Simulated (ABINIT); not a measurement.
# Bands of AlGaN₂ along high-symmetry lines

AlGaN₂ (space group P3m1, No. 156); a = 3.145 Å and c = 5.097 Å. The plot shows bands calculated in ABINIT with the LDA functional (a plane-wave cutoff of 980 eV). Dots are the computed points. Zero is the top of the valence band.

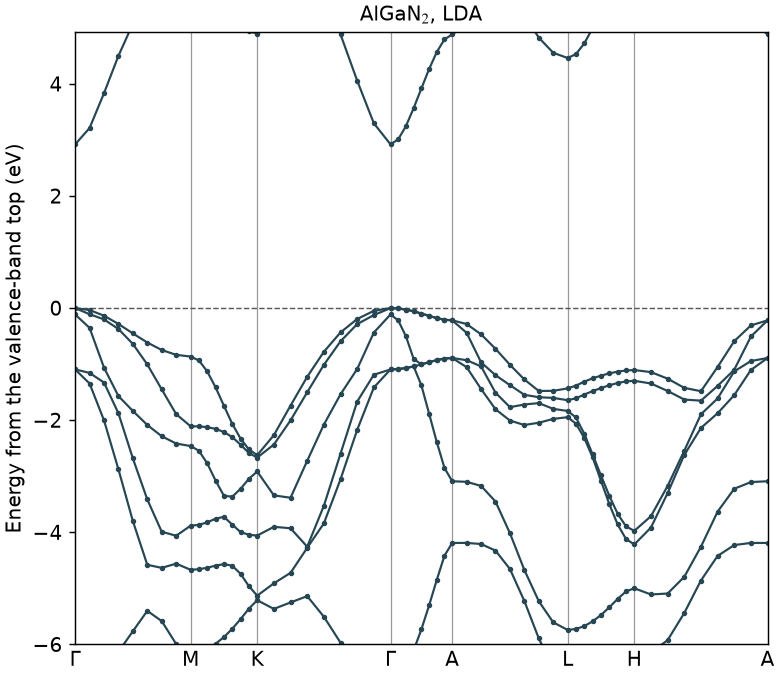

## Exercises

1. Where on the path is the highest filled state?
2. Where does the lowest empty state lie?
3. Is the gap on this path direct, and how large is it?

## Answers

1. At Γ.
2. At Γ.
3. Direct, 2.92 eV.

Gaps from LDA tend to fall short of measured ones, often by a third or more. The run says nothing on whether this crystal structure is the stable one.

Wall times in the study that this comes from, which may hold more runs than are used here (ABINIT, LDA, AlGaN2, 4 atoms, cutoff 36 Ha), all on 1 thread of Arm Neoverse N1, shared host:

| run | k-mesh | wall time |
| --- | --- | --- |
| SCF | 6×6×4 | 89 s |
| bands | – | 2.3 min |

Each time is that of one step. Some steps read the files of earlier runs, which need not all be listed here.
